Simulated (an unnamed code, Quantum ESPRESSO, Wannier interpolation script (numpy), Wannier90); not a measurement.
# NiTe: intrinsic spin Hall effect, part 2 of 2

How well does NiTe turn a charge current into a spin current?

Quantum ESPRESSO and Wannier90; PBE, plane waves, spinors with spin–orbit coupling; Wannier interpolation.

So far. Step 2 (Self-consistent run): The run, held to time reversal, converged; its Fermi energy lies at 15.52 eV on this program's zero.

The database entry behind the starting cell differs from later determinations by our own check (cell of a Ni-poor phase), so it need not match the best structure at ambient conditions.

### 7. Check of the interpolation

Level of this step: PBE plane-wave DFT on spinors with spin-orbit coupling, PseudoDojo norm-conserving fully relativistic potentials; Wannier interpolation (Wannier90).

Before any sum the model is held against the path.

w.win

```
(the same file with)
geninterp = true
```

Run with:

```console
$ OMP_NUM_THREADS=1 postw90.x w > geninterp.out
```

Log:

```text
[excerpt: banners, tables of k-points and intermediate centres left out]
                                    SYSTEM
                                    ------
                              Lattice Vectors (Ang)
                    a_1     3.957000   0.000000   0.000000
                    a_2    -1.978500   3.426863   0.000000
                    a_3     0.000000   0.000000   5.354000
                   Unit Cell Volume:      72.60075  (Ang^3)
                        Reciprocal-Space Vectors (Ang^-1)
                    b_1     1.587866   0.916755  -0.000000
                    b_2     0.000000   1.833510   0.000000
                    b_3     0.000000  -0.000000   1.173550
 *----------------------------------------------------------------------------*
 |   Site       Fractional Coordinate          Cartesian Coordinate (Ang)     |
 +----------------------------------------------------------------------------+
 | ni   1   0.00000   0.00000   0.00000   |    0.00000   0.00000   0.00000    |
 | ni   2   0.00000   0.00000   0.50000   |    0.00000   0.00000   2.67700    |
 | te   1   0.33333   0.66667   0.25000   |   -0.00000   2.28458   1.33850    |
 | te   2   0.66667   0.33333   0.75000   |    1.97850   1.14229   4.01550    |
 *----------------------------------------------------------------------------*
 *-------------------------------- POSTW90 -----------------------------------*
 |  Number of Wannier Functions               :                40             |
 |  Number of electrons per state             :                 1             |
 |  Scissor shift applied to conduction bands :             0.000             |
 |  Number of valence bands                   :       not defined             |
 |  Fermi energy (eV)                         :             0.000             |
[... cut ...]
 *----------------------------------------------------------------------------*
 *----------------------------------------------------------------------------*
 *------------------------Generic Band Interpolation--------------------------*
 |  Compute Properties at given k-points      :                 T             |
 |  Calculate band gradients                  :                 F             |
 |  Write data into a single file             :                 T             |
 *----------------------------------------------------------------------------*
 *---------------------------------- K-MESH ----------------------------------*
 +----------------------------------------------------------------------------+
 |                    Distance to Nearest-Neighbour Shells                    |
 |                    ------------------------------------                    |
 |          Shell             Distance (Ang^-1)          Multiplicity         |
 |          -----             -----------------          ------------         |
 +----------------------------------------------------------------------------+
 | The b-vectors are chosen automatically                                     |
 | The following shells are used:                       1,  2                 |
 +----------------------------------------------------------------------------+
 |                        Shell   # Nearest-Neighbours                        |
 |                        -----   --------------------                        |
 |                          1               2                                 |
 |                          2               6                                 |
 +----------------------------------------------------------------------------+
 | Completeness relation is fully satisfied [Eq. (B1), PRB 56, 12847 (1997)]  |
 +----------------------------------------------------------------------------+
 |                  b_k Vectors (Ang^-1) and Weights (Ang^2)                  |
 |                  ----------------------------------------                  |
 |            No.         b_k(x)      b_k(y)      b_k(z)        w_b           |
 |            ---        --------------------------------     --------        |
 +----------------------------------------------------------------------------+
 |                           b_k Directions (Ang^-1)                          |
 |                           -----------------------                          |
 |            No.           x           y           z                         |
 |            ---        --------------------------------                     |
 +----------------------------------------------------------------------------+
 Reading restart information from file w.chk :
 written on   at 22:51:47 ... done
 *---------------------------------------------------------------------------*
 |                      Generic Band Interpolation routines                  |
 *---------------------------------------------------------------------------*
 |                                All done.                                  |
 *---------------------------------------------------------------------------*
 *===========================================================================*
 *===========================================================================*
 All done: postw90 exiting
```

Wannier model against the run's bands. The electronic bands at the labelled points (eV, zero at the Fermi level; # counts the bands kept):

| point | #24 | #25 | #26 | #27 | #28 | #29 | #30 | #31 |
| --- | --- | --- | --- | --- | --- | --- | --- | --- |
| Γ | -0.81 | -0.38 | -0.38 | 1.14 | 1.14 | 1.24 | 1.24 | 1.39 |
| M | -1.48 | -1.40 | -1.40 | -0.88 | -0.87 | 0.07 | 0.13 | 2.12 |
| K | -1.42 | -1.16 | -1.16 | -1.03 | -1.03 | -0.43 | -0.43 | -0.39 |
| Γ | -0.81 | -0.38 | -0.38 | 1.14 | 1.14 | 1.24 | 1.24 | 1.39 |
| A | -1.34 | 0.50 | 0.50 | 0.50 | 0.50 | 0.85 | 0.85 | 0.85 |
| L | -1.76 | -0.51 | -0.50 | -0.50 | -0.48 | 0.10 | 0.13 | 0.13 |

The same for DFT:

| point | #24 | #25 | #26 | #27 | #28 | #29 | #30 | #31 |
| --- | --- | --- | --- | --- | --- | --- | --- | --- |
| Γ | -0.81 | -0.38 | -0.38 | 1.14 | 1.14 | 1.24 | 1.24 | 1.39 |
| M | -1.48 | -1.40 | -1.40 | -1.02 | -1.02 | 0.34 | 0.34 | 1.96 |
| K | -1.42 | -1.16 | -1.16 | -1.03 | -1.03 | -0.43 | -0.43 | -0.39 |
| Γ | -0.81 | -0.38 | -0.38 | 1.14 | 1.14 | 1.24 | 1.24 | 1.39 |
| A | -1.38 | 0.50 | 0.50 | 0.50 | 0.50 | 0.85 | 0.85 | 0.85 |
| L | -1.77 | -0.60 | -0.60 | -0.60 | -0.60 | 0.33 | 0.33 | 0.33 |

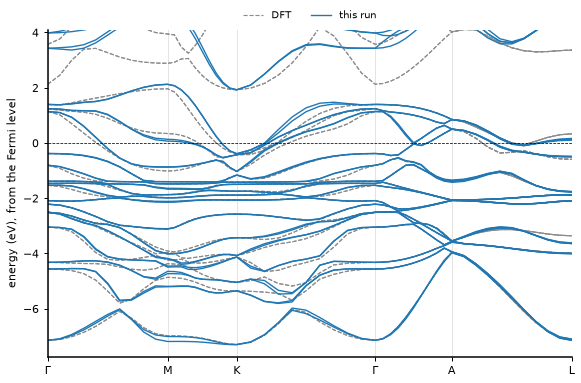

Electronic bands along the path; dashed: DFT.

Read from the output:

```
miss along the path near the Fermi energy, r.m.s.  : 0.0934 eV
miss along the path near the Fermi energy, largest : 0.5193 eV
```

### 8. Interpolation on dense meshes

Now the model is summed over the zone. Several meshes show the convergence; the finer ones use the symmetry of the state to skip equivalent points.

A script takes Wannier90's subspace and gauge as they are, with no iterations of its own, and reads the exact spin matrices. Pairs of states closer than 0.02 eV are damped in the spin and orbital sums (the key broadening serves the optics alone). Meshes are rounded to multiples of the Wannier mesh, and the results are averaged over the point group, which imposes its zeros and equalities. 

berry.in

```
seed = w
model = wannier90
reduce_mesh = true
fermi_energy = 15.51879
temperature = 300
threads = 4
electrons = 32
meshes = 24 24 24  54 54 54  78 78 78
outer_window = 0.89 26.35
frozen_window = 0.89 17.52
broadening = 0.2
```

Run with:

```console
$ python berry.py berry.in
```

Log:

```text
Wannier interpolation of Berry-phase quantities

 bands 62, functions 40, k-points 27 (3 3 3), neighbours 8
 states in the outer window: 50 to 60; frozen: 36 to 38
 subspace: Omega_I = 41.9260 A^2 [...]; least singular value of the projections 5.97e-10; [...]; share on the trial orbitals 0.9645
 total spread 61.5000 A^2
   n      centre (A)                     spread (A^2)
   1    0.0021   -0.0079    0.0300     3.0060
   2   -0.0070    0.0041   -0.0610     3.0411
   3    0.0000    0.0000    0.0001     0.6031
   4    0.0000    0.0000   -0.0002     0.6031
   5    0.0000    0.0000    0.0000     0.5752
   6    0.0000    0.0000    0.0000     0.5752
[...]
sums are averaged over 48 operations of the point group (24 with time reversal)
 Fermi level of the model for 32 electrons at 300 K: 15.5277 eV (+9 meV from the typed one)
 model ready after 6 s

 anomalous Hall conductivity at the Fermi level (S/cm)
   mesh            T = 0: yz          zx          xy    |  T: yz          zx          xy       seconds   points summed
   24   24   24          0.0         0.0         0.0  |         0.0         0.0         0.0      11.8     13824
   54   54   54          0.0         0.0         0.0  |         0.0         0.0         0.0       8.7      9990
   78   78   78          0.0         0.0         0.0  |         0.0         0.0         0.0      22.1     26460
 mesh 24 24 24: spin Hall z:xy x:yz y:zx     373.1     601.0     215.1; orbital     816.6    1071.5    1049.0; Nernst   0.000   0.000   0.000
 mesh 54 54 54: spin Hall z:xy x:yz y:zx     377.5     627.0     218.4; orbital     820.4    1100.6    1047.8; Nernst   0.000   0.000   0.000
 mesh 78 78 78: spin Hall z:xy x:yz y:zx     373.1     638.0     231.5; orbital     815.6    1099.9    1039.6; Nernst   0.000   0.000   0.000
 largest part removed by the averaging on the shifted mesh 24 24 24 (noise of model and mesh): ahc 1, shc 17, ohc 42

 at the Fermi level, T = 300 K: states below 32.000, density of states 2.559 /eV a cell
[...]
plasma energies xx yy zz (eV):    5.810    5.810    6.790
[...]
spin Hall conductivity ((hbar/e) S/cm); rows current, columns field
   x         0.0        0.0        0.0
             0.0        0.0      638.0
             0.0     -231.5        0.0
   y         0.0        0.0     -638.0
             0.0        0.0        0.0
           231.5        0.0        0.0
   z         0.0      373.1        0.0
          -373.1        0.0        0.0
             0.0        0.0        0.0
 orbital (atom-centred) Hall conductivity ((hbar/e) S/cm); rows current, columns field
   x         0.0        0.0        0.0
             0.0        0.0     1099.9
             0.0    -1039.6        0.0
   y         0.0        0.0    -1099.9
             0.0        0.0        0.0
          1039.6        0.0        0.0
   z         0.0      815.6        0.0
          -815.6        0.0        0.0
             0.0        0.0        0.0
[...]
done after 48 s
```

Run time: 49 s. Hardware: 4 threads; peak memory 0.29 GiB; 3.2 min of CPU time.

The model misses the run's bands near the Fermi energy by more than 50 meV r.m.s. or 400 meV, so its sums are not taken as properties.

Read from the output:

| Item | Value |
| --- | --- |
| least singular value of the projections | 5.97e-10 |
| miss along the path near the Fermi energy, r.m.s. | 0.0934 eV |
| miss along the path near the Fermi energy, largest | 0.5193 eV |

### 9. Spin Hall conductivity by postw90

postw90 gives one component by its own formula, as a check of size and sign.

w.win

```
(the same file with)
berry = true
berry_task = shc
shc_method = qiao
berry_kmesh = 18 18 18
shc_alpha = 2
shc_beta = 3
shc_gamma = 1
kubo_adpt_smr = false
kubo_smr_fixed_en_width = 0.02
fermi_energy_min = 14.5188
fermi_energy_max = 16.5188
fermi_energy_step = 0.1
```

Run with:

```console
$ OMP_NUM_THREADS=1 mpirun -n 4 postw90.x w > shc.out
```

Log:

```text
[excerpt: banners, tables of k-points and intermediate centres left out]
                                    SYSTEM
                                    ------
                              Lattice Vectors (Ang)
                    a_1     3.957000   0.000000   0.000000
                    a_2    -1.978500   3.426863   0.000000
                    a_3     0.000000   0.000000   5.354000
                   Unit Cell Volume:      72.60075  (Ang^3)
                        Reciprocal-Space Vectors (Ang^-1)
                    b_1     1.587866   0.916755  -0.000000
                    b_2     0.000000   1.833510   0.000000
                    b_3     0.000000  -0.000000   1.173550
 *----------------------------------------------------------------------------*
 |   Site       Fractional Coordinate          Cartesian Coordinate (Ang)     |
 +----------------------------------------------------------------------------+
 | ni   1   0.00000   0.00000   0.00000   |    0.00000   0.00000   0.00000    |
 | ni   2   0.00000   0.00000   0.50000   |    0.00000   0.00000   2.67700    |
 | te   1   0.33333   0.66667   0.25000   |   -0.00000   2.28458   1.33850    |
 | te   2   0.66667   0.33333   0.75000   |    1.97850   1.14229   4.01550    |
 *----------------------------------------------------------------------------*
 *-------------------------------- POSTW90 -----------------------------------*
 |  Number of Wannier Functions               :                40             |
 |  Number of electrons per state             :                 1             |
 |  Scissor shift applied to conduction bands :             0.000             |
 |  Number of valence bands                   :       not defined             |
 |  Fermi energy     :      21 steps from   14.519 to   16.519 eV             |
[... cut ...]
 +----------------------------------------------------------------------------+
 | Completeness relation is fully satisfied [Eq. (B1), PRB 56, 12847 (1997)]  |
 +----------------------------------------------------------------------------+
 |                  b_k Vectors (Ang^-1) and Weights (Ang^2)                  |
 |                  ----------------------------------------                  |
 |            No.         b_k(x)      b_k(y)      b_k(z)        w_b           |
 |            ---        --------------------------------     --------        |
 +----------------------------------------------------------------------------+
 |                           b_k Directions (Ang^-1)                          |
 |                           -----------------------                          |
 |            No.           x           y           z                         |
 |            ---        --------------------------------                     |
 +----------------------------------------------------------------------------+
 Reading restart information from file w.chk :
 written on   at 22:51:47 ... done
 Reading overlaps from w.mmn in get_AA_R
 Reading spin matrices from w.spn in get_SS_R : Created
 Reading spin matrices from w.spn in get_SHC_R : Created
 Reading overlaps from w.mmn in get_SHC_R
 Properties calculated in module  b e r r y
   * Spin Hall Conductivity
     Qiao's SHC (Phys.Rev.B 98.214402)
     Fermi energy scan
 Calculation started
   k-points       wall      diff
 Interpolation grid: 18 18 18
 Using fixed smearing
       fixed smearing width    0.020 eV
 Output data files related to Spin Hall conductivity:
   * w-shc-fermiscan.dat
 All done: postw90 exiting
```

T = 0 K, mesh [18, 18, 18]. Table of spin Hall conductivity, x:yz by shift of the Fermi energy, zero at the Fermi energy typed for the model:

| shift of the Fermi energy (eV) | spin Hall conductivity, x:yz ((hbar/e) S/cm) |
| --- | --- |
| -1.000 | -4527 |
| -0.900 | -4740 |
| -0.800 | -4866 |
| -0.700 | -4929 |
| -0.600 | -2717 |
| -0.500 | -2664 |
| -0.400 | -2993 |
| -0.300 | -15182 |
| -0.200 | -14733 |
| -0.100 | -3432 |
| 0.000 | -2849 |
| 0.100 | -2925 |
| 0.200 | -2700 |
| 0.300 | -2220 |
| 0.400 | -2315 |
| 0.500 | -2427 |
| 0.600 | -2235 |
| 0.700 | -3014 |
| 0.800 | -2581 |
| 0.900 | 12427 |
| 1.000 | -18707 |

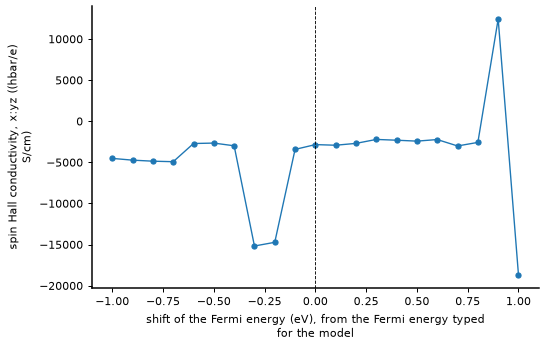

Spin Hall conductivity, x:yz against shift of the Fermi energy.

The scan is centred on the Fermi energy typed for the model. At zero temperature and on this coarse mesh it is a rough check.

### 10. What came out

| Property | Result |
| --- | --- |
| Hall conductivities | none obtained |

What this shows: No Hall value is taken from this chain: the model missed its limits, as told above.

[Logs and program files are shortened in this print: banners, set-up blocks, solver, clock and traceback lines can be left out without a mark of their own.]

[Logs are printed without paths, hosts, clocks, repeated set-up lines and the standing remarks that a program may print on its own settings, such as how far it seeks lower states.]

[Hosts, paths, dates, database ids (printed as entryN), source tags and the programs' standing remarks are cut or masked in the printed files.]

[Where a cell is said to come from a database of computed structures, the database is the Materials Project.]

[Lattice constants of own cells that a recipe calls measured were typed without a cited source.]

[This study's Quantum ESPRESSO runs used version 7.5.]
